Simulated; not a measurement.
# AlCN: a trial structure relaxed

Where does this trial cell of AlCN go when cell and atoms are let free?

Program: an electronic-structure code. Level of theory: DFT PBE, scalar-relativistic, plane waves, PAW. These are calculated values, not measurements.

1 further run of the same task is left out (it didn't finish).

**1. The system as given**

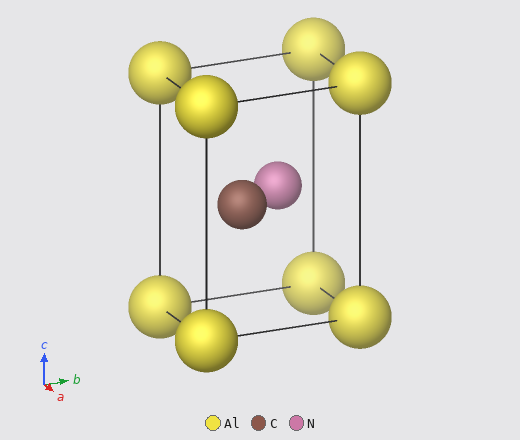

Start, viewed slightly off an axis; aluminium yellow, carbon brown, nitrogen pink. Atoms on the faces are drawn again on the opposite ones.

Coordinates:

```
Al C N
1.0
     3.53276    0.00000    0.00000
    -1.76638    3.05946    0.00000
     0.00000    0.00000    4.00291
Al C N
1 1 1
Direct
  0.00000 0.00000 0.00000
  0.66667 0.33333 0.50000
  0.33333 0.66667 0.50000
```

Recipe of the guess: species swapped into a database cell of SrGaSi (P-6m2, No. 187), with Al on the Sr sites, N on the Ga sites and C on the Si sites. Lengths come from tabulated atomic sizes and are only a guess.

**2. A first look at the guess**

Contents of input.yaml:

```yaml
crystal:
  lattice:
    - [3.5327558, 0.0, 0.0]
    - [-1.7663779, 3.05945627, 0.0]
    - [0.0, 0.0, 4.0029127]
  atoms:
    - { symbol: Al, position: [0.0, 0.0, 0.0] }
    - { symbol: C, position: [0.66666667, 0.33333333, 0.5] }
    - { symbol: "N", position: [0.33333333, 0.66666667, 0.5] }
basis:
  ecutwfc: 420
kpoints:
  mp_grid: { grid: [6, 6, 4] }
hamiltonian:
  xc: pbe
scf:
  occupations: { method: gaussian, width: 0.1 }
  lower_state_search: "off"
output:
  forces: true
  stress: true
  eigenvalues: true
```

Started as:

```
> dft run input.yaml --threads 1 --pin off --max-ram 2560MiB --backend cpu --events-out ev --progress --plain --runs-dir out
```

Standard output, shortened:

```text
Warning: RAYON_NUM_THREADS=1 ignored (pool sized by the plan → 1); use --threads N
[...]
Pseudopotentials: kind: paw
Pseudopotential: Al, paw, valence charge 3, recommended cutoff 420 eV (normal), Al.paw
Pseudopotential: C, paw, valence charge 4, recommended cutoff 420 eV (normal), C.paw
Pseudopotential: N, paw, valence charge 5, recommended cutoff 420 eV (normal), N.paw
Functional definition: PBE
[...]
Crystal: 3 atoms, lattice volume = 43.265 Å³
Basis set: ecut = 420 eV, 823 PW (Γ), exchange–correlation on 48×48×54 points (8 copies of the dense FFT grid, shifted against one another)
Bands: 10, of which v1, the nominal top of the filled ones, is band 6 counted from 1 (5 counted from 0)
Symmetry: 12 space group operations
[...]
SCF converged after 6 iterations
Free energy (F): -1165.001554 eV
[...]
E sigma→0 (E₀):  -1164.999202 eV
Entropy (-TS):   -0.004705 eV (-1.568 meV/atom)
Fermi energy:    4.996411 eV
[...]
--- Forces (eV/Å), atoms counted from 1 ---
  atom   1  Al     0.00000000     0.00000000     0.00000000
  atom   2  C     -0.00000000     0.00000000     0.00000000
  atom   3  N      0.00000000    -0.00000000     0.00000000
[...]
--- Stress (GPa, compression-positive) ---
      -23.180019       0.000000       0.000000
        0.000000     -23.180019       0.000000
        0.000000       0.000000     -19.023419
  P = ⅓ Tr σ = -21.7945 GPa (-217.945 kbar)
--- Band table (eV; the first three rows and the last of 21) ---
  k-point 0: bands = ["-10.2976", "-1.3845", "0.9125", "1.9033", "1.9033", "2.0808", "6.6934", "6.6934", "6.9427", "12.0823"]
[...]
```

Run time: 1.4 s. Hardware: 1 thread of Arm Neoverse V1, shared host; peak memory 0.27 GiB.

The probe gives pressure -21.8 GPa, largest force 0.00 eV/Å, gap on this mesh none (metal). A cheap, loose relaxation comes first.

**3. Spin check on a coarse mesh**

input.yaml: that of step 2 with these lines changed.

```diff
@@ -7,4 +7,4 @@
     - { symbol: Al, position: [0.0, 0.0, 0.0] }
-    - { symbol: C, position: [0.66666667, 0.33333333, 0.5] }
-    - { symbol: "N", position: [0.33333333, 0.66666667, 0.5] }
+    - { symbol: C, position: [0.66666667, 0.33333333, 0.5], spin: 1.0 }
+    - { symbol: "N", position: [0.33333333, 0.66666667, 0.5], spin: 1.0 }
 basis:
@@ -22 +22,4 @@
   eigenvalues: true
+  populations: true
+magnetization:
+  spin_polarized: true
```

Started as:

```
> dft run input.yaml --threads 1 --pin off --max-ram 2560MiB --backend cpu --events-out ev --progress --plain --runs-dir out
```

Standard output, shortened:

```text
[...]
SCF converged after 20 iterations
Magnetization: -0.0000 μB (6.0000 up, 6.0000 down)
Absolute magnetization: 0.0000 μB (∫|ρ↑−ρ↓|, with the PAW one-centre terms)
Spin contamination: 0.0000 ħ² per cell (⟨S²⟩ above its minimum at these occupations)
Per-site moments (μB) at R_I (Å): [(4.174235812326653e-7, 1.178765120458316), (-2.0741785214990586e-6, 0.8413504739979372), (1.7116106273021288e-6, 0.8413504739979372)]
[...]
        0.000000       0.000000     -19.023459
  P = ⅓ Tr σ = -21.7945 GPa (-217.945 kbar)
--- Band table (eV; the first three rows and the last of 42) ---
  k-point 0 ↑: bands = ["-10.2976", "-1.3845", "0.9125", "1.9033", "1.9033", "2.0808", "6.6934", "6.6934", "6.9427", "12.0822", "12.9713"]
[...]
--- Löwdin populations: 3 sites ---
  site symbol       q [e]    m [muB]
     0     Al      2.3824     0.0000
     1      C      4.2010    -0.0000
     2      N      5.3479     0.0000
  spilling = 0.005719 (of n_electrons = 12.000000)
```

It took 4.6 s on 1 thread of Arm Neoverse V1, shared host; peak memory 0.28 GiB.

By site:

```csv
atom,Löwdin electrons
Al1,2.38
C2,4.20
N3,5.35
```

The same cell is solved with trial moments on C and N. The largest site moment that stays is 0.00 μB and the cell's total 0.00 μB. The workflow keeps spin only above 0.25 μB on a site, so the next run goes without spin.

[end of part 1 of 4]
